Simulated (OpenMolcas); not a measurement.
# H2O (water): HF/ANO-RCC-VTZP (DKH2)

Aim: a structure relaxation of H2O (water). 

The results are computed with OpenMolcas 26.06.

1 further run of the same task is left out (set aside as unsound or not needed).

### Step 1. The molecule

H2O has 3 atoms, charge 0, and is taken as a singlet. As SMILES, `O`. The coordinates come from a PBE0-D4/def2-TZVP relaxation. The run starts from this shape.

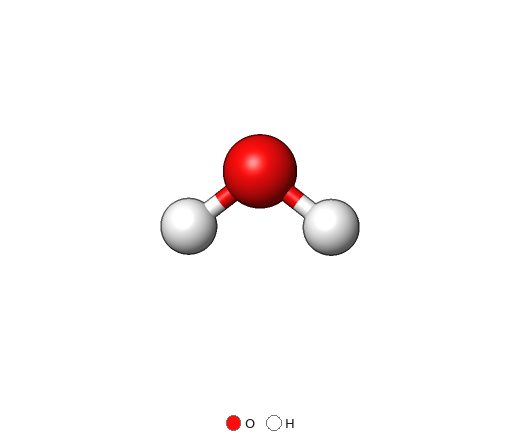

Viewed from a chosen angle; oxygen red, hydrogen white.

### Step 2. A structure relaxation at HF/ANO-RCC-VTZP (DKH2)

struct.xyz reads:

```xyz
3

O     -0.302700     0.200200    -0.140600
H      0.466500     0.548400     0.315300
H     -0.163800    -0.748600    -0.174700
```

job.inp reads:

```
* H2O Hartree-Fock
>>> EXPORT MOLCAS_PRINT=2

&gateway
  coord=struct.xyz
  basis=ANO-RCC-VTZP
  group=NoSym
>>> EXPORT MOLCAS_MAXITER=40
>>> Do While

&seward

&scf
  prorbitals=0

&slapaf
>>> EndDo
```

The run is started by

```
$ export MOLCAS_MEM=1860
$ pymolcas job.inp > job.log
```

Q: Predict the results. Wanted: total energy at the end; dipole moment; HOMO energy; LUMO energy; HOMO–LUMO gap.

**Answer.** As computed:

At HF/ANO-RCC-VTZP (DKH2):

| quantity | value |
| --- | --- |
| total energy at the end | -76.11857 Eh |
| dipole moment | 1.93 D |
| HOMO energy | -13.91 eV |
| LUMO energy | 1.18 eV |
| HOMO–LUMO gap | 15.08 eV |

In words: At the final geometry: Bond lengths: O1–H2 0.941 Å, O1–H3 0.941 Å. Angles: H2–O1–H3 106.2°. The optimisation took 3 steps and changed the energy by -0.021 eV. Mulliken charges run from -0.32 on O1 to +0.16 on H2; they depend strongly on the basis. Experiment gives 1.85 D for the dipole moment (NIST CCCBDB), so the computed value is 0.08 D (5 %) too high.

**Sources of the measured values.**

NIST CCCBDB quotes, for the gas: dipole moment 1.85 D.

The OpenMolcas run behind this (3 atoms in its input) took 25 s on one thread of Arm Neoverse V1. The host was shared with other jobs, which can slow a run.
